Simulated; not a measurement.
# K_B (+1) in a 54-atom cell of BP (F-43m)

Wanted: the geometry of K_B at charge +1 in BP (F-43m), and the states that it brings. We take a cell of 54 host atoms with 1 B taken out and 1 K put in.

Calculated with an electronic-structure code; plane-wave PAW DFT, r2SCAN; relaxation and single points of a defect supercell at fixed charge in a uniform background.

### 1. Set-up

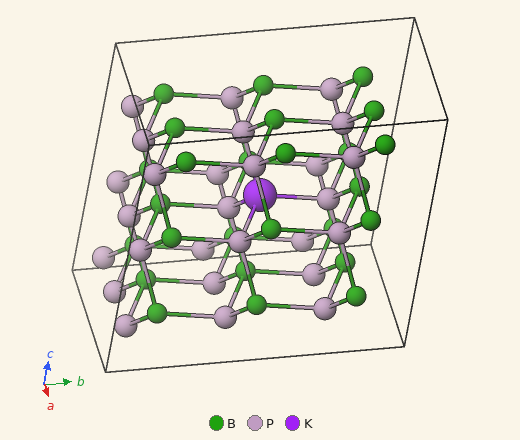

Start, viewed slightly off an axis; boron green, phosphorus pink, potassium purple.

The cell holds 54 atoms: 26 B, 27 P and 1 K. Cell: a = 9.623 Å, b = 9.623 Å, c = 9.623 Å, α = 60.0°, β = 60.0°, γ = 60.0°. It derives from BP (space group F-43m). Nearest the centre at fractional (0.667, 0.333, 0.667): K47 at 0.00 Å, P22 at 1.96 Å, P40 at 1.96 Å, P24 at 1.96 Å, P28 at 1.96 Å, B41 at 3.21 Å, B35 at 3.21 Å, B29 at 3.21 Å. The cell carries charge +1.

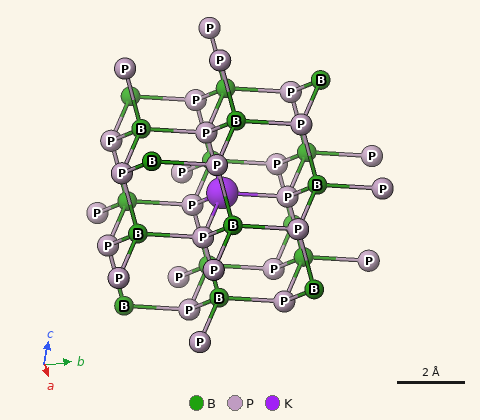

The atoms within 5 Å of the centre.

As a file:

```xyz
54
Lattice="0.0000 6.8046 6.8046 6.8046 0.0000 6.8046 6.8046 6.8046 0.0000" Properties=species:S:1:pos:R:3 pbc="T T T"
B     0.0000    0.0000    0.0000
P     3.4023    3.4023    3.4023
B     2.2682    2.2682    0.0000
P     5.6705    5.6705    3.4023
B     4.5364    4.5364    0.0000
P     7.9386    7.9386    3.4023
B     2.2682    0.0000    2.2682
P     5.6705    3.4023    5.6705
B     4.5364    2.2682    2.2682
P     7.9386    5.6705    5.6705
B     6.8046    4.5364    2.2682
P    10.2068    7.9386    5.6705
B     4.5364    0.0000    4.5364
P     7.9386    3.4023    7.9386
B     6.8046    2.2682    4.5364
P    10.2068    5.6705    7.9386
B     9.0727    4.5364    4.5364
P    12.4750    7.9386    7.9386
B     0.0000    2.2682    2.2682
P     3.4023    5.6705    5.6705
B     2.2682    4.5364    2.2682
P     5.6705    7.9386    5.6705
B     4.5364    6.8046    2.2682
P     7.9386   10.2068    5.6705
B     2.2682    2.2682    4.5364
P     5.6705    5.6705    7.9386
B     4.5364    4.5364    4.5364
P     7.9386    7.9386    7.9386
B     6.8046    6.8046    4.5364
P    10.2068   10.2068    7.9386
B     4.5364    2.2682    6.8046
P     7.9386    5.6705   10.2068
B     6.8046    4.5364    6.8046
P    10.2068    7.9386   10.2068
B     9.0727    6.8046    6.8046
P    12.4750   10.2068   10.2068
B     0.0000    4.5364    4.5364
P     3.4023    7.9386    7.9386
B     2.2682    6.8046    4.5364
P     5.6705   10.2068    7.9386
B     4.5364    9.0727    4.5364
P     7.9386   12.4750    7.9386
B     2.2682    4.5364    6.8046
P     5.6705    7.9386   10.2068
B     4.5364    6.8046    6.8046
P     7.9386   10.2068   10.2068
K     6.8046    9.0727    6.8046
P    10.2068   12.4750   10.2068
B     4.5364    4.5364    9.0727
P     7.9386    7.9386   12.4750
B     6.8046    6.8046    9.0727
P    10.2068   10.2068   12.4750
B     9.0727    9.0727    9.0727
P    12.4750   12.4750   12.4750
```

Known beforehand: the electronic dielectric constant, 9.31, and the static one, 9.42, computed on the host (DFPT, PBEsol, on the r2SCAN cell), and a cell off the functional's own equilibrium shifts the ionic part.

The cell's shortest repeat is 9.6 Å.

The run is spin-polarised, with the moment locked to 3 μB.

### 2. Geometry, r2SCAN

Random displacements of about 0.05 Å break the site symmetry at the start, so that the relaxation can reach a distorted minimum if there is one. Forces are taken on a 2×2×2 shifted mesh. The cell holds 1 electron fewer than the neutral one, with a uniform background that keeps it neutral on the whole. The moment is locked at 3 μB to get this spin state; other moments, where tried, are runs of their own.

File qp1_M3.relax/input.yaml:

```yaml
crystal:
  lattice:
    - [0.0, 2.26818541, 2.26818541]
    - [2.26818541, 0.0, 2.26818541]
    - [2.26818541, 2.26818541, 0.0]
  atoms:
    - { symbol: B, position: [0.0, 0.0, 0.0] }
    - { symbol: P, position: [0.75, 0.75, 0.75] }
  supercell: [3, 3, 3]
  defects: [{ substitution: { at: 46, symbol: K } }]
total_charge: 1
basis:
  ecutwfc: 500
  xc_grid: 2
hamiltonian:
  xc: r2scan
  pseudopotentials: { kind: paw, paw: { folder: soft_1 } }
kpoints:
  mp_grid: { grid: [2, 2, 2], shift: [0.5, 0.5, 0.5] }
magnetization:
  spin_polarized: true
  initial_magnetization: 3
  spin_locking: { lock_magnetization: hard }
scf:
  occupations: { method: fixed }
  max_iter: 80
output:
  forces: true
  charged_corrections: { epsilon: 9.31, static_epsilon: 9.42 }
relax:
  f_tol: 0.02
  max_steps: 80
  random_displacement: { amplitude: 0.05, seed: 7988 }
checkpoint:
  write: "../qp1_M3.relax.run"
  compress: false
  write_wavefunctions: true
  write_every: 100000
```

Started as:

```
$ dft run input.yaml --threads 4 --pin off --max-ram 7536MiB --backend cpu --events-out ev --progress --plain --runs-dir out
```

Numbers of over 12 decimals in the logs are rounded to 6 here.

Output:

```text
[... repeated set-up lines and file paths are left out, and long positions are rounded to six places ...]
Warning: This run holds its total moment fixed (magnetization.spin_locking.lock_magnetization: hard) and mixes its density by anderson or broyden (scf.mixing.algorithm, typed or taken by auto). [...]
Engine: dft, aarch64-unknown-linux-gnu
Pseudopotentials: kind: paw
Pseudopotential: B, paw, valence charge 3, recommended cutoff 500 eV (meta_gga), soft_1/B.paw
Pseudopotential: P, paw, valence charge 5, recommended cutoff 500 eV (meta_gga), soft_1/P.paw
Pseudopotential: K, paw, valence charge 9, recommended cutoff 500 eV (meta_gga), soft_1/K.paw
Functional definition: r2SCAN
  parameter k0 = 0.174
  parameter k1 = 0.065
  parameter a1 = 4.9479
  exchange = r2scan_x(k0 = k0, k1 = k1, a1 = a1)
  correlation = r2scan_c
Crystal: 54 atoms, lattice volume = 630.129 Å³
Basis set: ecut = 500 eV, 16049 PW (Γ), exchange–correlation on 144×144×144 points (8 copies of the dense FFT grid, shifted against one another)
Bands: 166, of which v1, the nominal top of the filled ones, is band 111 counted from 1 (110 counted from 0)
Symmetry: 1 space group operations
k-points: 4 of 8 (time reversal used)
Non-local potential: B, projectors of the file, l = 0: 2, l = 1: 2, l = 2: 1
Non-local potential: P, projectors of the file, l = 0: 2, l = 1: 2, l = 2: 1
Non-local potential: K, projectors of the file, l = 0: 3, l = 1: 2, l = 2: 2
PAW form: soft (Blöchl's): semilocal exchange-correlation on the pseudo side does not see the compensation charge
PAW frozen core: B, regenerated for the run's functional (the file was generated under x = pbe(κ = 0.804, μ = 0.219515), c = pbe(β = 0.066725))
PAW frozen core: P, regenerated for the run's functional (the file was generated under x = pbe(κ = 0.804, μ = 0.219515), c = pbe(β = 0.066725))
PAW frozen core: K, regenerated for the run's functional (the file was generated under x = pbe(κ = 0.804, μ = 0.219515), c = pbe(β = 0.066725))
PAW one-centre angular grid: B, 302 points (default); XC on 223 of its mesh's 2233 points in the sphere
PAW one-centre angular grid: P, 302 points (default); XC on 160 Gauss nodes
PAW one-centre angular grid: K, 302 points (default); XC on 160 Gauss nodes
Initial density: superposition of atomic densities (chi_scale 0.1, normalization cell, long waves kept (reshape's long-wave potential 0.09 eV rms))
Starting moments: Σ|m| = 3 μB on 54 of 54 sites
Initial wavefunctions: pseudopotential atomic-orbital guess
Functional: x = r2scan, c = r2scan; τ floored in thin density (d = 2e-4 eV/Å³)
SCF iter   1: F=—  HF=-26135.187475 eV  |F-HF|=—  |Δ(HF+E_count)|=         —  Δρ=4.42e-2 (↑4.42e-2 ↓4.13e-2)  dr2=7.60e1  dr2_τ=1.45e0  dr2_m=3.76e-2  M=3.000 μB ∫|m|=3.000 μB  β_m=1.20  ethr=3.10e-3  ⟨swp⟩=6.1  Hψ=5112  notcnv=0  defer=416
preconditioner: auto → Resta (q_TF=auto, 2.291 Å⁻¹)  ε∞=4.5  [insulator: Δε(μ)=0.071 eV  Ē_g=11.729 eV  n_scr=136 (ndim 8)  ℏωp=21.9 eV  f_vac=0.000  ε∞_Penn≈4.5]
spin=Collinear: Resta preconditioning applied to the charge; magnetization (m = ρ↑ − ρ↓) channel mixes plain (no charge-response kernel on spin).
SCF iter   2: F=—  HF=-26125.826891 eV  |F-HF|=—  |Δ(HF+E_count)|=    9.36e0  Δρ=2.97e-2 (↑2.91e-2 ↓2.97e-2)  dr2=2.24e1  dr2_τ=1.20e-1  dr2_m=1.59e-1  M=3.000 μB ∫|m|=3.168 μB  β_m=1.20  ethr=3.10e-3  ⟨swp⟩=4.2  Hψ=2395  notcnv=0  defer=427  κ⁻¹=1.0e0(r=1)
SCF iter   3: F=—  HF=-26123.763619 eV  |F-HF|=—  |Δ(HF+E_count)|=    2.06e0  Δρ=1.75e-2 (↑1.73e-2 ↓1.75e-2)  dr2=7.28e0  dr2_τ=2.35e-2  dr2_m=1.91e-2  M=3.000 μB ∫|m|=3.194 μB  β_m=1.20  ethr=3.10e-3  ⟨swp⟩=3.0  Hψ=2088  notcnv=0  defer=425  κ⁻¹=8.4e-2(r=2)
SCF iter   4: F=—  HF=-26123.000284 eV  |F-HF|=—  |Δ(HF+E_count)|=   7.63e-1  Δρ=6.21e-3 (↑6.21e-3 ↓6.08e-3)  dr2=8.87e-1  dr2_τ=3.97e-3  dr2_m=1.07e-2  M=3.000 μB ∫|m|=3.230 μB  β_m=1.20  ethr=3.10e-3  ⟨swp⟩=3.0  Hψ=1918  notcnv=0  defer=423  κ⁻¹=1.7e-2(r=3)
SCF iter   5: F=—  HF=-26123.022848 eV  |F-HF|=—  |Δ(HF+E_count)|=   2.26e-2  Δρ=3.10e-3 (↑3.05e-3 ↓3.10e-3)  dr2=2.57e-1  dr2_τ=6.33e-4  dr2_m=8.63e-4  M=3.000 μB ∫|m|=3.169 μB  β_m=1.20  ethr=4.01e-4  ⟨swp⟩=3.0  Hψ=1391  notcnv=0  defer=428  κ⁻¹=2.9e-3(r=4)
SCF iter   6: F=—  HF=-26123.019852 eV  |F-HF|=—  |Δ(HF+E_count)|=   3.00e-3  Δρ=1.00e-3 (↑1.00e-3 ↓8.77e-4)  dr2=1.81e-2  dr2_τ=2.15e-4  dr2_m=4.89e-4  M=3.000 μB ∫|m|=3.142 μB  β_m=1.20  ethr=1.17e-4  ⟨swp⟩=3.0  Hψ=1968  notcnv=0  defer=428  κ⁻¹=6.5e-4(r=5)
SCF iter   7: F=—  HF=-26123.025674 eV  |F-HF|=—  |Δ(HF+E_count)|=   5.82e-3  Δρ=5.53e-4 (↑5.53e-4 ↓5.30e-4)  dr2=3.89e-3  dr2_τ=1.09e-4  dr2_m=2.13e-5  M=3.000 μB ∫|m|=3.139 μB  β_m=1.20  ethr=8.21e-6  ⟨swp⟩=3.5  Hψ=1981  notcnv=0  defer=428  κ⁻¹=4.2e-5(r=6)
SCF iter   8: F=—  HF=-26123.027454 eV  |F-HF|=—  |Δ(HF+E_count)|=   1.78e-3  Δρ=2.76e-4 (↑2.58e-4 ↓2.76e-4)  dr2=8.27e-4  dr2_τ=2.46e-5  dr2_m=8.31e-6  M=3.000 μB ∫|m|=3.142 μB  β_m=1.20  ethr=1.76e-6  ⟨swp⟩=3.0  Hψ=2231  notcnv=0  defer=428  κ⁻¹=1.1e-5(r=7)
SCF iter   9: F=—  HF=-26123.028066 eV  |F-HF|=—  |Δ(HF+E_count)|=   6.12e-4  Δρ=8.01e-5 (↑7.45e-5 ↓8.01e-5)  dr2=1.10e-4  dr2_τ=1.01e-6  dr2_m=2.16e-6  M=3.000 μB ∫|m|=3.143 μB  β_m=1.20  ethr=3.74e-7  ⟨swp⟩=3.0  Hψ=1893  notcnv=0  defer=428  κ⁻¹=1.6e-6(r=8)
SCF iter  10: F=—  HF=-26123.028114 eV  |F-HF|=—  |Δ(HF+E_count)|=   4.76e-5  Δρ=2.70e-5 (↑2.70e-5 ↓2.33e-5)  dr2=1.21e-5  dr2_τ=1.70e-7  dr2_m=4.53e-7  M=3.000 μB ∫|m|=3.141 μB  β_m=1.20  ethr=4.96e-8  ⟨swp⟩=2.4  Hψ=1804  notcnv=0  defer=428  κ⁻¹=1.8e-6(r=8)
SCF iter  11: F=-26123.028115 eV  HF=-26123.028117 eV  |F-HF|=1.65e-6  |Δ(HF+E_count)|=   3.18e-6  Δρ=9.85e-6 (↑8.94e-6 ↓9.85e-6)  dr2=1.78e-6  dr2_τ=8.11e-8  dr2_m=7.83e-8  M=3.000 μB ∫|m|=3.141 μB  ethr=4.52e-9  ⟨swp⟩=4.9  Hψ=3608  notcnv=0
SCF 1 converged in 11 iterations: F = -26123.028115 eV  dr2 = 1.78e-6
  greatest PAW one-centre occupation: 0.993 electrons in one spin orbital (limit 2), on the K atom at site 46 (counted from 0), in its partial waves of l = 0
relax step   1: F+E_penalty+E_count = -26123.02811534 eV  Δ(F+E_penalty+E_count) = +0.000e0 eV  max|allowed force component| = 8.776e0 eV/Å  Δτ_max = 0.0000 Å  (11 SCF iters, dr2 threshold 1.00e-5 eV, accepted)
[... the SCF cycles and remarks between the steps are left out from here to the last step ...]
relax step   2: F+E_penalty+E_count = -26130.99811651 eV  Δ(F+E_penalty+E_count) = -7.970e0 eV  max|allowed force component| = 5.488e0 eV/Å  Δτ_max = 0.1948 Å  (7 SCF iters, dr2 threshold 1.00e-4 eV, accepted)
[...]
SCF iter   4: F=—  HF=-26137.186760 eV  |F-HF|=—  |Δ(HF+E_count)|=   2.22e-4  Δρ=3.54e-5 (↑3.31e-5 ↓3.54e-5)  dr2=2.37e-5  dr2_τ=1.74e-7  dr2_m=6.26e-8  M=3.000 μB ∫|m|=3.148 μB  β_m=1.20  ethr=3.59e-8  ⟨swp⟩=2.4  Hψ=1821  notcnv=0  defer=428  κ⁻¹=1.1e-3(r=3)
SCF iter   5: F=—  HF=-26137.186759 eV  |F-HF|=—  |Δ(HF+E_count)|=   4.25e-7  Δρ=1.09e-5 (↑1.09e-5 ↓8.63e-6)  dr2=1.69e-6  dr2_τ=3.44e-8  dr2_m=7.96e-8  M=3.000 μB ∫|m|=3.148 μB  β_m=1.20  ethr=1.07e-8  ⟨swp⟩=2.6  Hψ=1822  notcnv=0  defer=428  κ⁻¹=2.8e-4(r=4)
SCF iter   6: F=—  HF=-26137.186760 eV  |F-HF|=—  |Δ(HF+E_count)|=   4.34e-7  Δρ=5.29e-6 (↑5.09e-6 ↓5.29e-6)  dr2=6.50e-7  dr2_τ=7.88e-9  dr2_m=1.80e-8  M=3.000 μB ∫|m|=3.148 μB  β_m=1.20  ethr=7.67e-10  ⟨swp⟩=2.6  Hψ=1823  notcnv=0  defer=428  κ⁻¹=7.4e-5(r=5)
SCF iter   7: F=—  HF=-26137.186760 eV  |F-HF|=—  |Δ(HF+E_count)|=   7.05e-8  Δρ=3.18e-6 (↑3.08e-6 ↓3.18e-6)  dr2=2.04e-7  dr2_τ=2.88e-9  dr2_m=1.49e-9  M=3.000 μB ∫|m|=3.148 μB  β_m=1.20  ethr=2.94e-10  ⟨swp⟩=3.0  Hψ=1817  notcnv=0  defer=428  κ⁻¹=2.3e-5(r=6)
SCF iter   8: F=—  HF=-26137.186760 eV  |F-HF|=—  |Δ(HF+E_count)|=   5.38e-8  Δρ=1.28e-6 (↑1.23e-6 ↓1.28e-6)  dr2=2.65e-8  dr2_τ=5.55e-10  dr2_m=1.99e-9  M=3.000 μB ∫|m|=3.148 μB  β_m=1.20  ethr=4.52e-11  ⟨swp⟩=4.8  Hψ=3541  notcnv=0  κ⁻¹=5.3e-6(r=7)
SCF iter   9: F=-26137.186760 eV  HF=-26137.186760 eV  |F-HF|=2.59e-9  |Δ(HF+E_count)|=   1.24e-8  Δρ=8.32e-7 (↑8.17e-7 ↓8.32e-7)  dr2=9.54e-9  dr2_τ=1.99e-10  dr2_m=1.38e-10  M=3.000 μB ∫|m|=3.148 μB  ethr=1.20e-11  ⟨swp⟩=4.0  Hψ=3144  notcnv=0
SCF 13 converged in 9 iterations: F = -26137.186760 eV  dr2 = 9.54e-9
relax step  13: F+E_penalty+E_count = -26137.18676007 eV  Δ(F+E_penalty+E_count) = -4.401e-4 eV  max|allowed force component| = 9.786e-3 eV/Å  Δτ_max = 0.0174 Å  (9 SCF iters, accepted)
NSCF: frozen V_eff on 4 k-points
the band table was solved once a step of the walk had ended and its energy, with any forces and stress, was formed, with the checks that follow a solve (8002 applications of the Hamiltonian). They found nothing against the state; [...]
iter 1 solved again at ethr=4.32e-12 eV; its pass at ethr=3.10e-3 eV (dr2=9.54e-9 eV) is discarded
SCF iter   1: F=—  HF=-26137.186760 eV  |F-HF|=—  |Δ(HF+E_count)|=         —  Δρ=8.32e-7 (↑8.17e-7 ↓8.32e-7)  dr2=9.53e-9  dr2_τ=1.99e-10  dr2_m=1.39e-10  M=3.000 μB ∫|m|=3.148 μB  β_m=1.20  ethr=4.32e-12  ⟨swp⟩=1.0  Hψ=3688  notcnv=0
SCF iter   2: F=-26137.186760 eV  HF=-26137.186760 eV  |F-HF|=1.55e-9  |Δ(HF+E_count)|=   2.19e-9  Δρ=6.12e-7 (↑6.04e-7 ↓6.12e-7)  dr2=5.58e-9  dr2_τ=1.07e-10  dr2_m=1.67e-11  M=3.000 μB ∫|m|=3.148 μB  ethr=4.31e-12  ⟨swp⟩=3.0  Hψ=2263  notcnv=0
SCF 14 converged in 2 iterations: F = -26137.186760 eV  dr2 = 5.58e-9
NSCF: frozen V_eff on 4 k-points
the band table was solved once a step of the walk had ended and its energy, with any forces and stress, was formed, with the checks that follow a solve (4905 applications of the Hamiltonian). They found nothing against the state; [...]
SCF converged after 2 iterations
Stability not checked: this state was not tested for a lower state beside it, because the mixer in use, unlike msr1, does not test its closes by its own steps (another_mixer; see scf.mixing.algorithm and scf.lower_state_search)
Magnetization: 3.0000 μB (112.0000 up, 109.0000 down)
Absolute magnetization: 3.1531 μB (∫|ρ↑−ρ↓|, with the PAW one-centre terms)
Spin contamination: 0.0196 ħ² per cell (⟨S²⟩ above its minimum at these occupations)
Per-site moments (μB) at R_I (Å): [(0.00107319, 0.807089), (0.026261, 0.809305), (0.00143798, 0.806967), [... 51 left out ...]
Free energy (F): -26137.186760 eV
Harris-Foulkes:  -26137.186760 eV  (|F-HF|=1.55e-9)
Internal energy: -26137.186760 eV  (E = F + TS)
E sigma→0 (E₀):  -26137.186760 eV
Fermi energy:    9.927973 (↑ 10.005408, ↓ 9.061087) eV
--- Per-component energies (eV) ---
  E_band       = 481.704992
  E_kinetic    = 3480.833388
  E_local      = -2068.035045  (includes V_loc(G=0)·N_el)
  E_nonlocal   = 1056.457448
  E_hartree    = 629.190326
  E_xc         = -2842.560386
  E_vxc        = -3087.833329  (∫ρ·V_xc dr)
  E_paw        = -18141.543051  (= ΣΔE_a)
  E_vpaw       = -300.478762  (= ΣTr[D̂ρ^β])
  E_aug_tail   = 0.000005  (compensation charges beyond the density's cutoff)
  E_vtau       = 142.380459  (kinetic-family band-sum trace: ∫τ·v_τ [+ j·A + Jᵃ·Aᵃ] dr)
  E_ewald      = -8248.401021
  E_core_change = -3.128424  (= ΣΔE_core)
  E_smearing   = -0.000000  (= −TS)
  E_closure    = 0.000000  (closes the sum)
  E_deformation_potential = 16.662801  (in the stress; not in F)
  Σ components = -26137.186760   (vs F -26137.186760, Δ=0.00e0)
--- Forces (eV/Å), atoms counted from 1 ---
  atom   1  B      0.00122852     0.00213938    -0.00013326
  atom   2  P      0.00764071    -0.00862457     0.00626586
  [... 19 atoms left out ...]
  atom  22  P      0.00011081     0.00338589     0.00031629
  [... 1 atom left out ...]
  atom  24  P     -0.00212136     0.00128415    -0.00136456
  atom  25  B      0.00054856     0.00063720    -0.00126532
  [... 2 atoms left out ...]
  atom  28  P      0.00353564    -0.00241344     0.00476359
  atom  29  B      0.00359445     0.00106614    -0.00156725
  [... 5 atoms left out ...]
  atom  35  B      0.00079055     0.00066266    -0.00398714
  [... 4 atoms left out ...]
  atom  40  P     -0.00178797     0.00211568    -0.00171907
  atom  41  B      0.00090848     0.00381528     0.00154825
  [... 3 atoms left out ...]
  atom  45  B     -0.00152691     0.00106266     0.00321429
  [... 1 atom left out ...]
  atom  47  K     -0.00329547    -0.00028376    -0.00332084
  [... 7 atoms left out ...]
  max |Σ_I F_I| component: 3.57e-3 eV/Å
--- Charged-cell corrections in eV (Makov–Payne, q = +1.000 e, ε = 9.420) ---
  F (periodic)     = -26137.186760  (uncorrected; the corrections below are reported, never added to it)
  E_corr1          = +0.257494  (monopole, q²α_M/2εL)
  F Makov-Payne    = -26136.929266  (F + E_corr1; no measured alignment; for a localised charge, not one spread in a band: unchecked)
  no potential alignment in this run, which stands beside a crystal: run the host's input off dft write-host-input, and read the two finished runs by dft place-levels (neither reads a slab, a wire or a sheet, whose cell leaves a vacuum)
--- Band table (eV; the first three rows and the last of 8) ---
  k-point 0 ↑: bands = ["-21.7819", "-6.9300", "-6.0879", "-5.9245", [... 158 left out ...] "16.1707", "16.3227", "16.4150", "16.6685"]
  k-point 1 ↑: bands = ["-21.7819", "-6.7124", "-6.2936", "-6.0241", [... 158 left out ...] "15.8307", "15.9117", "15.9293", "16.0259"]
  [... further k-points left out ...]
--- Relaxed structure (13 steps of the walk, 13 accepted, 0 SCFs on fresh bases) ---
  F+E_penalty+E_count = -26137.18676007 eV   max|allowed force component| = 9.786e-3 eV/Å
  atoms:
    - { symbol: B, position: [-0.000213, 0.000632, 0.000586] }
    - { symbol: P, position: [0.249262, 0.250489, 0.250070] }
    [... 19 atoms left out ...]
    - { symbol: P, position: [0.552267, 0.225466, 0.553065] }
    [... 1 atom left out ...]
    - { symbol: P, position: [0.551157, 0.224751, 1.005363] }
    - { symbol: B, position: [0.325994, 0.337567, 0.000466] }
    [... 2 atoms left out ...]
    - { symbol: P, position: [0.571727, 0.616463, 0.572538] }
    - { symbol: B, position: [0.326333, 0.337328, 0.669482] }
    [... 5 atoms left out ...]
    - { symbol: B, position: [0.331415, 0.665851, 0.668224] }
    [... 4 atoms left out ...]
    - { symbol: P, position: [1.004507, 0.224773, 0.551969] }
    - { symbol: B, position: [0.666515, -0.004981, 0.667321] }
    [... 3 atoms left out ...]
    - { symbol: B, position: [0.668677, 0.337331, 0.327133] }
    [... 1 atom left out ...]
    - { symbol: K, position: [0.686796, 0.275107, 0.687654] }
    [... 7 atoms left out ...]
```

It took 12 min on 4 threads of Arm Neoverse V1, shared host; peak memory 3.6 GiB.

(Part 1 of 2 ends here.)

[Logs are printed without paths, hosts, clocks, repeated set-up lines and the standing remarks that a program may print on its own settings, such as how far it seeks lower states.]

[Hosts, paths, dates, database ids (printed as entryN), source tags and the programs' standing remarks are cut or masked in the printed files.]

[A defect's name tells the site on which it was built; relaxed atoms can leave that site.]

[For some hosts the program warned that the k-mesh of the response run may be too coarse for force constants and the static dielectric constant; such warnings are not shown here.]
